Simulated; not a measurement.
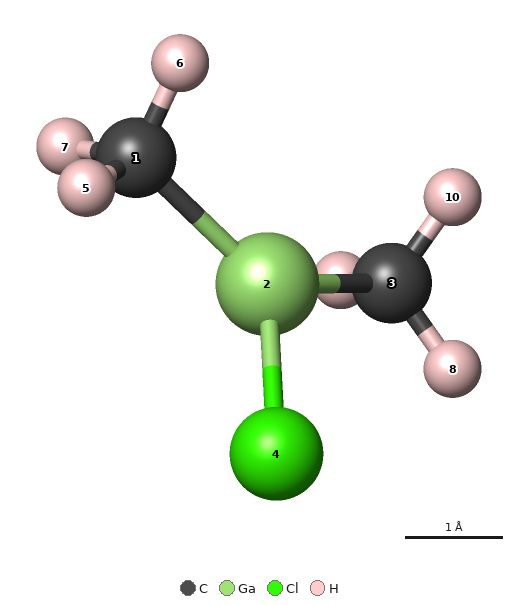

The starting structure (ball-and-stick view, seen at a tilt; atoms are numbered from 1 in the order of the input). Sticks mark near contacts. Bond lengths as drawn: Cl–Ga 2.17 Å, C–Ga 1.96 Å and C–H 1.09 Å.

Molecular dynamics, with input and output: C₂H₆ClGa (part 1 of 2)

The run: molecular dynamics of C₂H₆ClGa, SMILES [CH3][Ga]([CH3])[Cl]. Method and program: RKS r2SCAN-d3bjatm/def2-SVP.

The geometry comes from this level: PBE0-D4/def2-TZVP. Figures and captions count atoms from 1; the log counts them from 0 in places.

**The input**
```yaml
crystal:
  periodic: [false, false, false]
  atoms:
    - {symbol: C, position_ang: [-0.537034, 1.464885, -0.882027]}
    - {symbol: Ga, position_ang: [-0.407259, -0.328756, -0.111441]}
    - {symbol: C, position_ang: [0.982549, -1.137456, 1.003119]}
    - {symbol: Cl, position_ang: [-2.076636, -1.638137, -0.573412]}
    - {symbol: H, position_ang: [-1.476501, 1.587636, -1.419666]}
    - {symbol: H, position_ang: [-0.472395, 2.222329, -0.097183]}
    - {symbol: H, position_ang: [0.292066, 1.638425, -1.572624]}
    - {symbol: H, position_ang: [0.714252, -2.157294, 1.276355]}
    - {symbol: H, position_ang: [1.934621, -1.152231, 0.466745]}
    - {symbol: H, position_ang: [1.129436, -0.550702, 1.913131]}
basis:
  gaussian: {orbitals: def2-SVP}
hamiltonian: {xc: {name: r2SCAN}, dispersion: d3bjatm}
md: {timestep: 0.5 fs, n_steps: 30, ensemble: nve, temperature: 1000, initial_velocities: maxwell_boltzmann, seed: 502}
```

Run on 4 threads of Arm Neoverse V1, 23 GiB of memory available, shared host.

Run as:
```bash
dft run in.yaml --threads 4 --pin off --events-out ev --progress --plain --max-ram 10444MiB
```

**Output**
```
Functional definition: r2SCAN
  name "r2SCAN"
  cite "Furness, Kaplan, Ning, Perdew & Sun, J. Phys. Chem. Lett. 11, 8208 (2020) doi:10.1021/acs.jpclett.0c02405"
  cite "Furness, Kaplan, Ning, Perdew & Sun, J. Phys. Chem. Lett. 11, 9248 (2020) doi:10.1021/acs.jpclett.0c03077"
  parent r2scan
  parameter k0 = 0.174
  parameter k1 = 0.065
  parameter a1 = 4.9479
  exchange = r2scan_x(k0 = k0, k1 = k1, a1 = a1)
  correlation = r2scan_c
1214 factors; their error is unknown
mean field evaluation 1: about -67047.9394 eV, gradient 7.2e1 eV
mean field evaluation 2: about -67037.6826 eV, gradient 9.4e1 eV
mean field evaluation 4: about -67059.9935 eV, gradient 3.7e0 eV
mean field evaluation 8: about -67060.0206 eV, gradient 9.6e-2 eV
mean field evaluation 16: about -67059.9675 eV, gradient 2.6e-5 eV
mean field -67059.96750379 eV, -2464.4083508859 hartree, gradient 2.6e-5 eV, S^2 0.000000; 0 other end points of the search recorded, 0 dependent functions left out
the calculation of the forces begins
reference -67059.96751444 eV, -2464.4083512773 hartree; 33, 33 occupied and 75, 75 virtual orbitals, 1214 factors
md step     0: t =     0.00 fs  T =  1000.0 K  F+E_penalty+E_count = -67060.02096404 eV  E_kin = 1.034080 eV  conserved = -67058.98688405 eV  (27 SCF iters)
these checks for a lower state are left out or cut short: starts, cluster_reference, orbital_swaps, neighbouring_geometries, increment
1214 factors; their error is unknown
mean field -67059.93962143 eV, -2464.4073262280 hartree, gradient 2.0e-5 eV, S^2 0.000000; 0 other end points of the search recorded, 0 dependent functions left out
the calculation of the forces begins
reference -67059.93963209 eV, -2464.4073266195 hartree; 33, 33 occupied and 75, 75 virtual orbitals, 1214 factors
md step     1: t =     0.50 fs  T =   973.6 K  F+E_penalty+E_count = -67059.99304655 eV  E_kin = 1.006812 eV  conserved = -67058.98623472 eV  (29 SCF iters)
[... from here on the SCF iterations and repeated set-up lines of each step are left out, up to the last step ...]
md step     2: t =     1.00 fs  T =   905.0 K  F+E_penalty+E_count = -67059.92053609 eV  E_kin = 0.935808 eV  conserved = -67058.98472852 eV  (31 SCF iters)
md step     3: t =     1.50 fs  T =   815.7 K  F+E_penalty+E_count = -67059.82644343 eV  E_kin = 0.843499 eV  conserved = -67058.98294394 eV  (31 SCF iters)
md step     4: t =     2.00 fs  T =   731.6 K  F+E_penalty+E_count = -67059.73812966 eV  E_kin = 0.756555 eV  conserved = -67058.98157436 eV  (30 SCF iters)
md step     5: t =     2.50 fs  T =   672.7 K  F+E_penalty+E_count = -67059.67672674 eV  E_kin = 0.695633 eV  conserved = -67058.98109366 eV  (31 SCF iters)
md step     6: t =     3.00 fs  T =   646.4 K  F+E_penalty+E_count = -67059.64990517 eV  E_kin = 0.668398 eV  conserved = -67058.98150680 eV  (31 SCF iters)
md step     7: t =     3.50 fs  T =   647.1 K  F+E_penalty+E_count = -67059.65159715 eV  E_kin = 0.669181 eV  conserved = -67058.98241663 eV  (31 SCF iters)
md step     8: t =     4.00 fs  T =   661.9 K  F+E_penalty+E_count = -67059.66775266 eV  E_kin = 0.684407 eV  conserved = -67058.98334540 eV  (31 SCF iters)
md step     9: t =     4.50 fs  T =   676.5 K  F+E_penalty+E_count = -67059.68354141 eV  E_kin = 0.699529 eV  conserved = -67058.98401246 eV  (30 SCF iters)
md step    10: t =     5.00 fs  T =   680.3 K  F+E_penalty+E_count = -67059.68790751 eV  E_kin = 0.703532 eV  conserved = -67058.98437504 eV  (31 SCF iters)
md step    11: t =     5.50 fs  T =   667.4 K  F+E_penalty+E_count = -67059.67465553 eV  E_kin = 0.690156 eV  conserved = -67058.98449919 eV  (30 SCF iters)
md step    12: t =     6.00 fs  T =   635.7 K  F+E_penalty+E_count = -67059.64180626 eV  E_kin = 0.657396 eV  conserved = -67058.98441062 eV  (31 SCF iters)
md step    13: t =     6.50 fs  T =   587.3 K  F+E_penalty+E_count = -67059.59135277 eV  E_kin = 0.607319 eV  conserved = -67058.98403373 eV  (31 SCF iters)
md step    14: t =     7.00 fs  T =   529.0 K  F+E_penalty+E_count = -67059.53026958 eV  E_kin = 0.547001 eV  conserved = -67058.98326832 eV  (31 SCF iters)
md step    15: t =     7.50 fs  T =   473.3 K  F+E_penalty+E_count = -67059.47162398 eV  E_kin = 0.489451 eV  conserved = -67058.98217304 eV  (31 SCF iters)
md step    16: t =     8.00 fs  T =   437.1 K  F+E_penalty+E_count = -67059.43313455 eV  E_kin = 0.452010 eV  conserved = -67058.98112424 eV  (31 SCF iters)
md step    17: t =     8.50 fs  T =   435.6 K  F+E_penalty+E_count = -67059.43114413 eV  E_kin = 0.450433 eV  conserved = -67058.98071065 eV  (30 SCF iters)
md step    18: t =     9.00 fs  T =   474.3 K  F+E_penalty+E_count = -67059.47180823 eV  E_kin = 0.490478 eV  conserved = -67058.98133039 eV  (32 SCF iters)
md step    19: t =     9.50 fs  T =   544.0 K  F+E_penalty+E_count = -67059.54534527 eV  E_kin = 0.562504 eV  conserved = -67058.98284106 eV  (30 SCF iters)
md step    20: t =    10.00 fs  T =   622.4 K  F+E_penalty+E_count = -67059.62827462 eV  E_kin = 0.643645 eV  conserved = -67058.98462948 eV  (31 SCF iters)
md step    21: t =    10.50 fs  T =   683.4 K  F+E_penalty+E_count = -67059.69268675 eV  E_kin = 0.706695 eV  conserved = -67058.98599147 eV  (31 SCF iters)
md step    22: t =    11.00 fs  T =   706.5 K  F+E_penalty+E_count = -67059.71708120 eV  E_kin = 0.730628 eV  conserved = -67058.98645313 eV  (30 SCF iters)
md step    23: t =    11.50 fs  T =   684.6 K  F+E_penalty+E_count = -67059.69386135 eV  E_kin = 0.707976 eV  conserved = -67058.98588514 eV  (31 SCF iters)
md step    24: t =    12.00 fs  T =   625.6 K  F+E_penalty+E_count = -67059.63143964 eV  E_kin = 0.646929 eV  conserved = -67058.98451107 eV  (31 SCF iters)
md step    25: t =    12.50 fs  T =   549.2 K  F+E_penalty+E_count = -67059.55074365 eV  E_kin = 0.567889 eV  conserved = -67058.98285483 eV  (30 SCF iters)
md step    26: t =    13.00 fs  T =   479.2 K  F+E_penalty+E_count = -67059.47709549 eV  E_kin = 0.495533 eV  conserved = -67058.98156269 eV  (30 SCF iters)
md step    27: t =    13.50 fs  T =   434.5 K  F+E_penalty+E_count = -67059.43036447 eV  E_kin = 0.449272 eV  conserved = -67058.98109241 eV  (32 SCF iters)
md step    28: t =    14.00 fs  T =   422.1 K  F+E_penalty+E_count = -67059.41800488 eV  E_kin = 0.436531 eV  conserved = -67058.98147364 eV  (31 SCF iters)
md step    29: t =    14.50 fs  T =   437.2 K  F+E_penalty+E_count = -67059.43444091 eV  E_kin = 0.452087 eV  conserved = -67058.98235407 eV  (31 SCF iters)
these checks for a lower state are left out or cut short: starts, cluster_reference, orbital_swaps, neighbouring_geometries, increment
1214 factors; their error is unknown
mean field -67059.41351056 eV, -2464.3879920099 hartree, gradient 2.3e-5 eV, S^2 0.000000; 0 other end points of the search recorded, 0 dependent functions left out
the calculation of the forces begins
reference -67059.41352148 eV, -2464.3879924114 hartree; 33, 33 occupied and 75, 75 virtual orbitals, 1214 factors
1214 factors; their error is unknown
mean field evaluation 256: about -67059.4677 eV, gradient 1.2e-1 eV
mean field -67059.41351056 eV, -2464.3879920099 hartree, gradient 2.3e-5 eV, S^2 0.000000; 1 other end points of the search recorded, 0 dependent functions left out
the calculation of the forces begins
reference -67059.41352148 eV, -2464.3879924114 hartree; 33, 33 occupied and 75, 75 virtual orbitals, 1214 factors
md step    30: t =    15.00 fs  T =   467.0 K  F+E_penalty+E_count = -67059.46615629 eV  E_kin = 0.482868 eV  conserved = -67058.98328785 eV  (30 SCF iters)
```

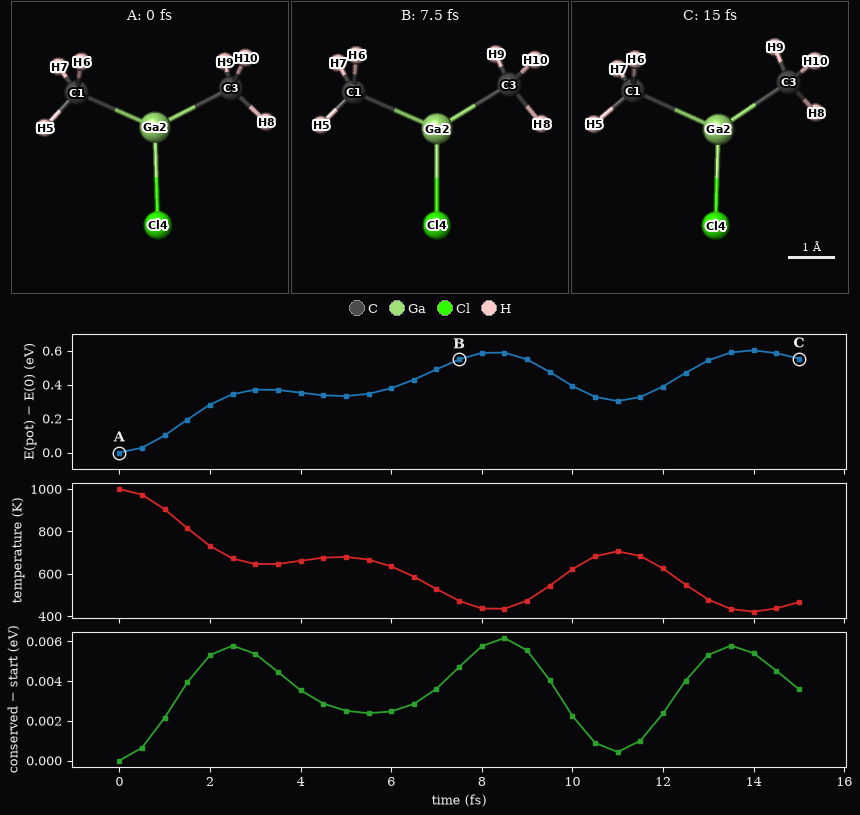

Frames of the molecular dynamics (ball-and-stick, seen at a tilt) above the curves, on which the letters mark them. The trajectory kept here has 31 frames over 15 fs. The temperature starts at 1000 K, ranges from 422 to 1000 K and averages 530 K over the second half. The potential energy ends 0.555 eV above its first value. The conserved quantity stays within 0.0062 eV. After an unweighted best fit of the last frame on the first, the root-mean-square displacement is 0.22 Å, and H8 has moved furthest (0.36 Å).

```
Total energy: -67059.46616722 eV, -2464.3899271065 hartree
Atom 0 at    -0.518184     1.548983    -0.951618 Å, force    -1.150273    -0.057374    -0.358769 eV/Å
Atom 1 at    -0.419943    -0.395008    -0.073212 Å, force    -0.118146     2.651205    -0.673681 eV/Å
Atom 2 at     1.074732    -1.015043     0.994448 Å, force    -0.144676    -0.130758    -0.506255 eV/Å
Atom 3 at    -2.101164    -1.596037    -0.606196 Å, force    -0.290595    -0.482629    -0.019276 eV/Å
Atom 4 at    -1.482151     1.801199    -1.579970 Å, force     1.527890    -0.899859     1.099247 eV/Å
Atom 5 at    -0.506872     2.388094    -0.156433 Å, force     0.611153    -1.156736    -1.102081 eV/Å
Atom 6 at     0.339801     1.555302    -1.707312 Å, force    -0.670038     0.460814     1.081726 eV/Å
Atom 7 at     1.053965    -2.088596     0.897664 Å, force     0.007319    -0.915871     0.351287 eV/Å
Atom 8 at     2.000726    -0.712771     0.518178 Å, force     0.482875     0.420384    -0.311942 eV/Å
Atom 9 at     1.132953    -0.713771     2.035830 Å, force    -0.255509     0.110825     0.439743 eV/Å
Dipole moment:     0.440517     0.123488     0.181524 e Å
```

**Trajectory as extended XYZ (Å, eV, eV/Å), 31 frames, from step=0 to step=30**
```
10
Properties=species:S:1:pos:R:3:forces:R:3 step=0 time_fs=0.0 energy=-67060.02096 temperature=1000.0
C    -0.5370    1.4649   -0.8820    0.0241  -0.3315   0.1475
Ga   -0.4073   -0.3288   -0.1114    0.0960   0.0742   0.0251
C     0.9825   -1.1375    1.0031   -0.2586   0.1530  -0.2050
Cl   -2.0766   -1.6381   -0.5734   -0.0757  -0.0598  -0.0215
H    -1.4765    1.5876   -1.4197   -0.2858   0.0433  -0.1667
H    -0.4724    2.2223   -0.0972    0.0196   0.2186   0.2292
H     0.2921    1.6384   -1.5726    0.2409   0.0470  -0.2005
H     0.7143   -2.1573    1.2764   -0.0765  -0.3131   0.0866
H     1.9346   -1.1522    0.4667    0.2748  -0.0038  -0.1580
H     1.1294   -0.5507    1.9131    0.0412   0.1720   0.2633
10
Properties=species:S:1:pos:R:3:forces:R:3 step=1 time_fs=0.5 energy=-67059.99305 temperature=973.6
C    -0.5380    1.4684   -0.8844   -0.2158  -0.0330  -0.1310
Ga   -0.4077   -0.3317   -0.1100    0.1021   0.2517   0.0023
C     0.9871   -1.1330    1.0036   -0.5281   0.5748  -0.4661
Cl   -2.0773   -1.6365   -0.5745   -0.0835  -0.0764  -0.0241
H    -1.4934    1.5910   -1.4407    0.3835   0.0207   0.2485
H    -0.4504    2.2399   -0.1005   -0.1469  -0.0461   0.0117
H     0.3047    1.6518   -1.5711   -0.0238  -0.0809  -0.0842
H     0.7195   -2.1371    1.2596   -0.2235  -1.0136   0.2287
H     1.9249   -1.1351    0.4657    0.6433  -0.0131  -0.3388
H     1.1269   -0.5686    1.9159    0.0927   0.4160   0.5529
10
Properties=species:S:1:pos:R:3:forces:R:3 step=2 time_fs=1.0 energy=-67059.92054 temperature=905.0
C    -0.5391    1.4719   -0.8868   -0.3484   0.2486  -0.3560
Ga   -0.4081   -0.3347   -0.1086    0.1051   0.4263  -0.0202
C     0.9915   -1.1284    1.0040   -0.7513   0.9929  -0.6840
Cl   -2.0780   -1.6349   -0.5755   -0.0913  -0.0929  -0.0267
H    -1.5095    1.5944   -1.4611    0.9402   0.0085   0.6049
H    -0.4287    2.2574   -0.1038   -0.3151  -0.3037  -0.1923
H     0.3173    1.6650   -1.5697   -0.2806  -0.2067   0.0233
H     0.7243   -2.1194    1.2434   -0.3618  -1.6785   0.3446
H     1.9168   -1.1181    0.4639    0.9672  -0.0137  -0.4967
H     1.1246   -0.5855    1.9201    0.1359   0.6191   0.8031
10
Properties=species:S:1:pos:R:3:forces:R:3 step=3 time_fs=1.5 energy=-67059.82644 temperature=815.7
C    -0.5402    1.4755   -0.8892   -0.3821   0.4906  -0.5220
Ga   -0.4085   -0.3377   -0.1072    0.1045   0.5983  -0.0435
C     0.9958   -1.1236    1.0043   -0.9127   1.3290  -0.8254
Cl   -2.0786   -1.6333   -0.5766   -0.0992  -0.1093  -0.0293
H    -1.5232    1.5978   -1.4801    1.3697   0.0067   0.8907
H    -0.4077    2.2741   -0.1075   -0.4791  -0.5360  -0.3655
H     0.3293    1.6777   -1.5683   -0.5121  -0.3255   0.1112
H     0.7282   -2.1057    1.2280   -0.4629  -2.2058   0.4142
H     1.9109   -1.1011    0.4608    1.2073  -0.0086  -0.6071
H     1.1226   -0.6009    1.9261    0.1667   0.7606   0.9767
10
Properties=species:S:1:pos:R:3:forces:R:3 step=4 time_fs=2.0 energy=-67059.73813 temperature=731.6
C    -0.5414    1.4791   -0.8918   -0.3382   0.6781  -0.6314
Ga   -0.4090   -0.3406   -0.1058    0.0999   0.7678  -0.0687
C     0.9999   -1.1186    1.0044   -1.0060   1.5023  -0.8665
Cl   -2.0793   -1.6316   -0.5776   -0.1073  -0.1259  -0.0319
H    -1.5337    1.6013   -1.4969    1.6746   0.0136   1.1048
H    -0.3880    2.2896   -0.1121   -0.6334  -0.7303  -0.4971
H     0.3400    1.6896   -1.5666   -0.7055  -0.4337   0.1724
H     0.7310   -2.0972    1.2136   -0.4988  -2.4966   0.4237
H     1.9080   -1.0841    0.4564    1.3319  -0.0026  -0.6489
H     1.1210   -0.6145    1.9345    0.1829   0.8274   1.0435
10
Properties=species:S:1:pos:R:3:forces:R:3 step=5 time_fs=2.5 energy=-67059.67673 temperature=672.7
C    -0.5427    1.4829   -0.8945   -0.2391   0.8023  -0.6894
Ga   -0.4094   -0.3435   -0.1044    0.0915   0.9342  -0.0962
C     1.0038   -1.1133    1.0044   -1.0330   1.4608  -0.8027
Cl   -2.0800   -1.6300   -0.5787   -0.1157  -0.1425  -0.0343
H    -1.5402    1.6048   -1.5111    1.8644   0.0275   1.2506
H    -0.3697    2.3033   -0.1180   -0.7733  -0.8786  -0.5818
H     0.3490    1.7005   -1.5646   -0.8525  -0.5286   0.2031
H     0.7326   -2.0948    1.2002   -0.4522  -2.4915   0.3731
H     1.9082   -1.0671    0.4503    1.3256  -0.0012  -0.6102
H     1.1199   -0.6261    1.9454    0.1842   0.8177   0.9879
10
Properties=species:S:1:pos:R:3:forces:R:3 step=6 time_fs=3.0 energy=-67059.64990 temperature=646.4
C    -0.5440    1.4869   -0.8973   -0.1028   0.8589  -0.7004
Ga   -0.4098   -0.3464   -0.1030    0.0800   1.0968  -0.1264
C     1.0075   -1.1076    1.0041   -0.9991   1.2042  -0.6512
Cl   -2.0807   -1.6284   -0.5798   -0.1244  -0.1593  -0.0366
H    -1.5423    1.6083   -1.5223    1.9484   0.0468   1.3320
H    -0.3533    2.3149   -0.1252   -0.8949  -0.9768  -0.6176
H     0.3560    1.7101   -1.5620   -0.9482  -0.6084   0.2021
H     0.7331   -2.0982    1.1877   -0.3248  -2.1947   0.2767
H     1.9116   -1.0501    0.4428    1.1929  -0.0089  -0.4924
H     1.1192   -0.6357    1.9587    0.1730   0.7413   0.8138
10
Properties=species:S:1:pos:R:3:forces:R:3 step=7 time_fs=3.5 energy=-67059.65160 temperature=647.1
C    -0.5454    1.4910   -0.9003    0.0598   0.8458  -0.6662
Ga   -0.4102   -0.3492   -0.1016    0.0661   1.2546  -0.1589
C     1.0110   -1.1017    1.0038   -0.9120   0.7835  -0.4439
Cl   -2.0814   -1.6269   -0.5808   -0.1335  -0.1763  -0.0388
H    -1.5396    1.6119   -1.5303    1.9318   0.0708   1.3506
H    -0.3390    2.3241   -0.1338   -0.9951  -1.0228  -0.6048
H     0.3607    1.7182   -1.5589   -0.9901  -0.6717   0.1697
H     0.7328   -2.1070    1.1758   -0.1371  -1.6727   0.1581
H     1.9178   -1.0331    0.4342    0.9575  -0.0280  -0.3091
H     1.1189   -0.6436    1.9739    0.1527   0.6168   0.5432
10
Properties=species:S:1:pos:R:3:forces:R:3 step=8 time_fs=4.0 energy=-67059.66775 temperature=661.9
C    -0.5467    1.4953   -0.9034    0.2452   0.7620  -0.5857
Ga   -0.4106   -0.3520   -0.1003    0.0508   1.4065  -0.1934
C     1.0143   -1.0957    1.0033   -0.7817   0.2767  -0.2171
Cl   -2.0821   -1.6253   -0.5819   -0.1430  -0.1934  -0.0407
H    -1.5324    1.6158   -1.5351    1.8148   0.0993   1.3052
H    -0.3271    2.3310   -0.1440   -1.0713  -1.0161  -0.5444
H     0.3630    1.7248   -1.5555   -0.9776  -0.7180   0.1073
H     0.7322   -2.1197    1.1644    0.0806  -1.0254   0.0414
H     1.9264   -1.0162    0.4248    0.6546  -0.0581  -0.0830
H     1.1190   -0.6500    1.9904    0.1276   0.4663   0.2105
10
Properties=species:S:1:pos:R:3:forces:R:3 step=9 time_fs=4.5 energy=-67059.68354 temperature=676.5
C    -0.5480    1.4998   -0.9066    0.4567   0.6068  -0.4549
Ga   -0.4110   -0.3548   -0.0989    0.0347   1.5517  -0.2290
C     1.0174   -1.0896    1.0028   -0.6210  -0.2399  -0.0012
Cl   -2.0828   -1.6237   -0.5830   -0.1527  -0.2107  -0.0423
H    -1.5208    1.6198   -1.5368    1.5925   0.1329   1.1911
H    -0.3178    2.3353   -0.1554   -1.1209  -0.9563  -0.4381
H     0.3630    1.7296   -1.5518   -0.9110  -0.7469   0.0169
H     0.7318   -2.1349    1.1530    0.2979  -0.3516  -0.0563
H     1.9365   -0.9994    0.4151    0.3226  -0.0966   0.1604
H     1.1194   -0.6552    2.0074    0.1012   0.3107  -0.1465
```
